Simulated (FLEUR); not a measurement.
## NiI2: parallel and opposed starts

A self-consistent run ends on one state, which hangs on the start. Several orders of NiI2 are started in FLEUR and their energies compared.

Program: FLEUR MaX-R8.1. Level of theory: PBE with U = 6 eV on Ni d; all-electron FLAPW, Dirac cores, scalar-relativistic bands. Results are calculated unless marked as measured.

The database entry behind the starting cell differs from later determinations by our own check (an axis about 0.9 % short against later determinations), so it need not match the best structure at ambient conditions.

**1. Set-up**

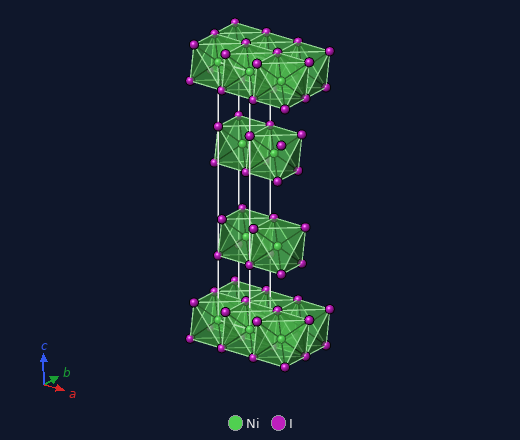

The starting structure, seen slightly off an axis (nickel green, iodine pink). 2×1×1 cells are drawn. This picture shows the conventional cell, with its axes. Bonds to atoms that aren't drawn are left out. Some periodic images of atoms are drawn too.

Structure file:

```xyz
3
Lattice="1.9460 1.1235 6.5447 -1.9460 1.1235 6.5447 0.0000 -2.2470 6.5447" Properties=species:S:1:pos:R:3 pbc="T T T"
Ni    0.0000    0.0000    0.0000
I     0.0000    0.0000    4.9085
I     0.0000    0.0000   14.7255
```

**2. Order 1, typed as ferro +**

The parallel start comes first: it shows whether parallel moments hold. The U counters the self-interaction that shrinks the moments of a localised shell.

inpgen writes inp.xml from crystal.txt; cutoffs, mixing, functional, smearing and local orbitals are then set in the file. The k list default-1 (kpts.xml, not shown) is a Γ-centred 8×8×8 mesh; where the ranks do not divide the number of points, some are split in two of half the weight.

inp.xml

```
<?xml version="1.0" encoding="UTF-8" standalone="no"?>
<fleurInput fleurInputVersion="0.39">
   <comment>
      NiI2
   </comment>
   <calculationSetup>
      <cutoffs Kmax="3.6" Gmax="10.8" GmaxXC="10.8" numbands="0"/>
      <scfLoop itmax="120" minDistance="0.0001" maxIterBroyd="15" imix="Anderson" alpha="0.05" precondParam="0.0" spinf="2.0" sdNocoIR="T"/>
      <coreElectrons ctail="T" frcor="F" kcrel="0" coretail_lmax="0"/>
      <xcFunctional name="pbe" relativisticCorrections="F"/>
      <magnetism jspins="2"/>
      <soc l_soc="F" theta="0.0" phi="0.0" spav="F"/>
      <expertModes spex="0" secvar="F"/>
      <geometryOptimization l_f="F" forcealpha="1.0" forcemix="BFGS" epsdisp="0.00001" epsforce="0.00001"/>
      <ldaU l_linMix="F" mixParam="0.05" spinf="1.0"/>
   </calculationSetup>
   <cell>
      <bzIntegration valenceElectrons="52.0" mode="hist" fermiSmearingEnergy="0.00183747">
         <kPointListSelection listName="default-1"/>
         <xi:include xmlns:xi="http://www.w3.org/2001/XInclude" href="kpts.xml"> </xi:include>
      </bzIntegration>
      <xi:include xmlns:xi="http://www.w3.org/2001/XInclude" href="sym.xml"> </xi:include>
      <bulkLattice scale="1.0">
         <bravaisMatrix>
            <row-1>    3.6774070384527024     2.1231519435190194    12.3676275768617909</row-1>
            <row-2>   -3.6774070384527024     2.1231519435190194    12.3676275768617909</row-2>
            <row-3>    0.0000000000000000    -4.2463038871892165    12.3676275768428940</row-3>
         </bravaisMatrix>
      </bulkLattice>
   </cell>
   <atomSpecies>
      <species name="Nickel (Ni2.001" element="Ni" atomicNumber="28">
         <mtSphere radius="2.56" gridPoints="847" logIncrement="0.015"/>
         <atomicCutoffs lmax="10" lnonsphr="8"/>
         <electronConfig flipSpins="F">
            <coreConfig>(1s1/2) (2s1/2) (2p1/2) (2p3/2)</coreConfig>
            <valenceConfig>(3s1/2) (3p1/2) (3p3/2) (4s1/2) (3d3/2) (3d5/2)</valenceConfig>
            <stateOccupation state="(3d3/2)" spinUp="2.0" spinDown="1.2"/>
            <stateOccupation state="(3d5/2)" spinUp="3.0" spinDown="1.8"/>
         </electronConfig>
         <energyParameters s="4" p="4" d="3" f="4"/>
         <ldaU l="2" U="6.0" J="0.0" l_amf="F"/>
         <lo type="SCLO" l="0" n="3" eDeriv="0"/>
         <lo type="SCLO" l="1" n="3" eDeriv="0"/>
      </species>
      <species name="Iodine (I)" element="I" atomicNumber="53">
         <mtSphere radius="2.56" gridPoints="847" logIncrement="0.015"/>
         <atomicCutoffs lmax="10" lnonsphr="8"/>
         <electronConfig flipSpins="F">
            <coreConfig>(1s1/2) (2s1/2) (2p1/2) (2p3/2) (3s1/2) (3p1/2) (3p3/2) (4s1/2) (3d3/2) (3d5/2) (4p1/2) (4p3/2)</coreConfig>
            <valenceConfig>(5s1/2) (4d3/2) (4d5/2) (5p1/2) (5p3/2)</valenceConfig>
            <stateOccupation state="(5p1/2)" spinUp="0.833333" spinDown="0.833333"/>
            <stateOccupation state="(5p3/2)" spinUp="1.666667" spinDown="1.666667"/>
         </electronConfig>
         <energyParameters s="5" p="5" d="5" f="4"/>
         <lo type="SCLO" l="2" n="4" eDeriv="0"/>
      </species>
   </atomSpecies>
   <atomGroups>
      <atomGroup species="Nickel (Ni2.001">
         <relPos label="                   1">.0000000000 .0000000000 .0000000000</relPos>
         <force calculate="T" relaxXYZ="TTT"/>
      </atomGroup>
      <atomGroup species="Iodine (I)">
         <relPos label="                   2">1.000/4.000 1.000/4.000 1.000/4.000</relPos>
         <relPos label="                   3">-1.000/4.000 -1.000/4.000 -1.000/4.000</relPos>
         <force calculate="T" relaxXYZ="TTT"/>
      </atomGroup>
   </atomGroups>
   <output dos="F" band="F" slice="F">
      <bandDOS minEnergy="-.5*Htr" maxEnergy="0.5*Htr" sigma="0.015" storeEVData="T"/>
      <plotting iplot="0" polar="F">
         <plot TwoD="T" vec1="  1.0  0.0  0.0" vec2="  0.0  1.0  0.0" vec3="  0.0  0.0  1.0" zero="  0.0  0.0  0.0" file="plot"/>
      </plotting>
      <moessbauerParams electricFieldGradient="F" isomerShift="F" coreHyperfine="F" valenceHyperfine="F"/>
   </output>
</fleurInput>
```

crystal.txt

```
NiI2
&input film=F cartesian=F /
1.94599999999  1.12352362381  6.54466666670
-1.94599999999  1.12352362381  6.54466666670
0.00000000000  -2.24704724770  6.54466666669
1.8897261246
1.0 1.0 1.0

3
28 0.00000000000  0.00000000000  0.00000000000 : 2.001
53 0.25000000000  0.25000000000  0.25000000000
53 0.75000000000  0.75000000000  0.75000000000

&kpt div1=8 div2=8 div3=8 gamma=T /
```

On the command line:

```bash
$ OMP_NUM_THREADS=1 inpgen -f crystal.txt > inpgen.log  # inp.xml is then edited as shown
$ OMP_NUM_THREADS=1 mpirun -n 4 fleur_MPI > fleur.log
```

Log:

```text
Welcome to FLEUR        (www.flapw.de)
      MaX-Release 8.1          (www.max-centre.eu)

 ========== k-point set info ==========
 Selected k-point list: default-1
 k-point list type: mesh
 0 x 0 x 0
 Number of k points: 68

 ------------Calculation Setup---------------------------
 Number of MPI-tasks      :            4
 Number of PE/node        :            4
 Number of OMP-threads    :            1
 k-points in parallel     :            4
 pe's per k-point         :            1
 No of k-point loops      :           17
 Eigenvalue solver        :       lapack
 Number of basis functions:          507
 Approximate size of matrices (H+S) per k-point:         0.004 GB
 --------------------------------------------------------
 no density matrix found ... skipping LDA+U
 Reset of history
 Iteration:     1   Distance:      24.46670941 me/bohr^3
 Iteration:     2   Distance:      24.64223249 me/bohr^3
 Iteration:     3   Distance:      20.27071032 me/bohr^3
 Iteration:     4   Distance:      13.32231794 me/bohr^3
 Iteration:     5   Distance:      16.59714199 me/bohr^3
 Iteration:     6   Distance:       9.26594566 me/bohr^3
 Iteration:     7   Distance:      10.87195817 me/bohr^3
 Iteration:     8   Distance:       9.29370652 me/bohr^3
 Iteration:     9   Distance:       5.83400505 me/bohr^3
 Iteration:    10   Distance:       5.74608496 me/bohr^3
[... 12 iterations left out ...]
 Iteration:    23   Distance:       0.03488772 me/bohr^3
 Iteration:    24   Distance:       0.02297719 me/bohr^3
 Iteration:    25   Distance:       0.03977593 me/bohr^3
 Iteration:    26   Distance:       0.00561048 me/bohr^3
 Iteration:    27   Distance:       0.00242418 me/bohr^3
 Iteration:    28   Distance:       0.00232195 me/bohr^3
 Iteration:    29   Distance:       0.00063286 me/bohr^3
 Iteration:    30   Distance:       0.00014471 me/bohr^3
 Iteration:    31   Distance:       0.00013326 me/bohr^3
 Iteration:    32   Distance:       0.00007053 me/bohr^3

 ********************************************************************
 Run finished successfully
 Stop message:
   all done
 ********************************************************************

--- out.xml (last complete iteration) ---
<iteration numberForCurrentRun="   32" overallNumber="   32">
         [... left out ...]
         <bandgap value="1.2561799662" units="eV"/>
         <sumValenceSingleParticleEnergies value="-49.3115328990" units="Htr"/>
         <FermiEnergy value="0.1811381641" units="Htr"/>
         <valenceDensity>
            <mtCharges spin="1">
               <mtCharge atomType="1" total="9.3763152" s="1.2183979" p="3.2134141" d="4.9253591" f="0.0154302"/>
               <mtCharge atomType="2" total="7.4970576" s="0.8174728" p="1.6640280" d="5.0101641" f="0.0043069"/>
            </mtCharges>
            <mtCharges spin="2">
               <mtCharge atomType="1" total="7.8030128" s="1.2115633" p="3.2111721" d="3.3626472" f="0.0143581"/>
               <mtCharge atomType="2" total="7.3434156" s="0.8126160" p="1.5175632" d="5.0084189" f="0.0038691"/>
            </mtCharges>
            <spinDependentCharge spin="1" total="27.0000000" interstitial="2.6295697" mtSpheres="24.3704303"/>
            <spinDependentCharge spin="2" total="25.0000000" interstitial="2.5101559" mtSpheres="22.4898441"/>
            <totalCharge value="52.0000000000"/>
         </valenceDensity>
         [... left out ...]
         <allElectronCharges>
            <spinDependentCharge spin="1" total="68.0000000" interstitial="2.6298198" mtSpheres="65.3701802"/>
            <spinDependentCharge spin="2" total="66.0000000" interstitial="2.5104045" mtSpheres="63.4895954"/>
            <totalCharge value="133.9999999796"/>
         </allElectronCharges>
         <magneticMomentsInMTSpheres units="muBohr">
            <globalMagMoment atomType="1" vec="0.00000   0.00000   1.57330"/>
            <localMagMoment atomType="1" vec="0.00000   0.00000   1.57330"/>
            <globalMagMoment atomType="2" vec="0.00000   0.00000   0.15364"/>
            <localMagMoment atomType="2" vec="0.00000   0.00000   0.15364"/>
         </magneticMomentsInMTSpheres>
         <moessbauerParams unitsHFF="kG" unitsIS="e/bohr^3" unitsEFG="Htr/bohr^2">
         </moessbauerParams>
         <totalEnergy value="   -15758.9053244710" units="Htr">
            <sumOfEigenvalues value="    -9547.8794951828">
               <coreElectrons value="-9498.5679622838"/>
               <valenceElectrons value="-49.3115328990"/>
            </sumOfEigenvalues>
            <densityCoulombPotentialIntegral value="-25626.9987383987"/>
            <densityEffectivePotentialIntegral value="-26183.9832516115"/>
            <chargeDenXCDenIntegral value="-426.9748264820"/>
            <FockExchangeEnergyValence value="0.0000000000"/>
            <FockExchangeEnergyCore value="0.0000000000"/>
            <atomTypeDependentContributions atomType="1">
               <electronNucleiInteractionDifferentMTs value="1824.8482309281"/>
               <MadelungTerm value="-7.7273403145"/>
            </atomTypeDependentContributions>
            <atomTypeDependentContributions atomType="2">
               <electronNucleiInteractionDifferentMTs value="17268.1125486974"/>
               <MadelungTerm value="-54.7032550671"/>
            </atomTypeDependentContributions>
            <dftUCorrection value="-0.8564897889"/>
            <tkbTimesEntropy value="0.0000000000"/>
            <freeEnergy value="-15758.9053244710"/>
            <extrapolationTo0K value="-15758.9053244710"/>
         </totalEnergy>
         <ldaUDensityMatrix>
            <densityMatrixFor spin="1" atomType="1" uIndex="1" l="2" U="6.00000000" J="0.00000000">
               (+0.98230,+0.00000) (+0.00000,+0.00000) (+0.00000,+0.00000) (+0.00000,-0.01301) (+0.00000,+0.00000)
               (+0.00000,+0.00000) (+0.99337,+0.00000) (+0.00000,+0.00000) (+0.00000,+0.00000) (+0.00000,+0.01301)
               (+0.00000,+0.00000) (+0.00000,+0.00000) (+0.97400,+0.00000) (+0.00000,+0.00000) (+0.00000,+0.00000)
               (+0.00000,+0.01301) (+0.00000,+0.00000) (+0.00000,+0.00000) (+0.99337,+0.00000) (+0.00000,+0.00000)
               (+0.00000,+0.00000) (+0.00000,-0.01301) (+0.00000,+0.00000) (+0.00000,+0.00000) (+0.98230,+0.00000)
            </densityMatrixFor>
            <densityMatrixFor spin="2" atomType="1" uIndex="1" l="2" U="6.00000000" J="0.00000000">
               (+0.73406,+0.00000) (+0.00000,+0.00000) (+0.00000,+0.00000) (+0.00000,+0.34346) (+0.00000,+0.00000)
               (+0.00000,+0.00000) (+0.46318,+0.00000) (+0.00000,+0.00000) (+0.00000,+0.00000) (+0.00000,-0.34346)
               (+0.00000,+0.00000) (+0.00000,+0.00000) (+0.96817,+0.00000) (+0.00000,+0.00000) (+0.00000,+0.00000)
               (+0.00000,-0.34346) (+0.00000,+0.00000) (+0.00000,+0.00000) (+0.46318,+0.00000) (+0.00000,+0.00000)
               (+0.00000,+0.00000) (+0.00000,+0.34346) (+0.00000,+0.00000) (+0.00000,+0.00000) (+0.73406,+0.00000)
            </densityMatrixFor>
         </ldaUDensityMatrix>
         <ldaUDensityMatrixConvergence>
            <distance spin="1" distance="0.000002"/>
            <distance spin="2" distance="0.000004"/>
         </ldaUDensityMatrixConvergence>
         <densityConvergence units="me/bohr^3">
            <chargeDensity spin="1" distance="0.0000510866"/>
            <chargeDensity spin="2" distance="0.0000443420"/>
            <overallChargeDensity distance="0.0000646326"/>
            <spinDensity distance="0.0000705318"/>
         </densityConvergence>
      </iteration>
```

Wall time 96 s (4 MPI ranks of Intel Xeon 6975P-C (Granite Rapids), shared host); peak memory 0.36 GiB.

Spin moment in the muffin-tin sphere by atom:

```
atom  spin moment in the muffin-tin sphere (μB)
 Ni1                                       1.57
  I2                                       0.15
  I3                                       0.15
```

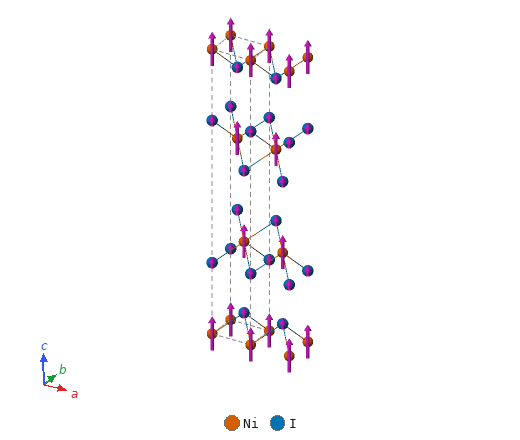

Spin moment in the muffin-tin sphere as arrows, the longest 1.57 μB. Up and down stand for the sign. Arrows give size and sign along the axis of quantisation, drawn up and down the page. Each arrow also spans its atom, so small moments look longer than they are. Bonds to atoms that aren't drawn are left out. 2×1×1 conventional cells are drawn. Some periodic images of atoms are drawn too.

Read from the output:

```yaml
free_energy: -428821.6596 eV
program_s_band_gap_on_this_mesh_in_a_metal_only_a_level_spacing: 1.256 eV
magnetization: 2 μB
final_state: ferromagnetic
```

After 32 cycles the largest moment stands at 1.57 μB.

(Part 1 of 2 ends here.)

[Logs and program files are shortened in this print: banners, set-up blocks, solver, clock and traceback lines can be left out without a mark of their own.]

[Logs are printed without paths, hosts, clocks, repeated set-up lines and the standing remarks that a program may print on its own settings, such as how far it seeks lower states.]

[Hosts, paths, dates, database ids (printed as entryN), source tags and the programs' standing remarks are cut or masked in the printed files.]

[Where a cell is said to come from a database of computed structures, the database is the Materials Project.]
